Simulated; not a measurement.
# AlN: vibrational heat capacity

AlN in the cubic space group Fm3̄m, with a = 4.010 Å. The phonons behind the curve were computed with LDA by density-functional perturbation theory on 4 × 4 × 4 wavevectors (a plane-wave cutoff of 420 eV and 12 × 12 × 12 k-points), at the computed lattice constants.

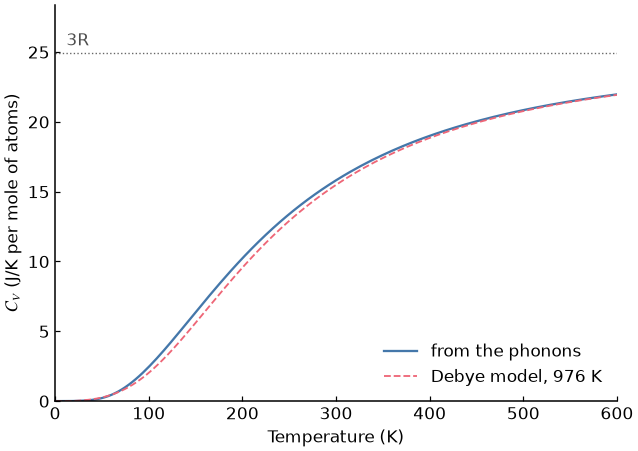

At 300 K the heat capacity is 15.8 J/K per mole of atoms, 63 % of the classical 3R = 24.9. It passes half of the classical value at 234 K. The highest phonon frequency is 896 cm⁻¹, which corresponds to 1288 K: far below that temperature the stiffest modes are hardly excited. The dashed line is a Debye model with 976 K, taken from the second moment of the spectrum. It departs most near 158 K, where it is 0.8 J/K lower than the sum over the computed modes. All of this is harmonic, at constant volume.

AlN normally takes another structure (P6₃mc).

Measured cost: 34 s on 4 threads of Arm Neoverse V1, shared host (DFPT phonons, LDA, AlN, 2 atoms, k-mesh 12×12×12, cutoff 420 eV, q-mesh 4×4×4).
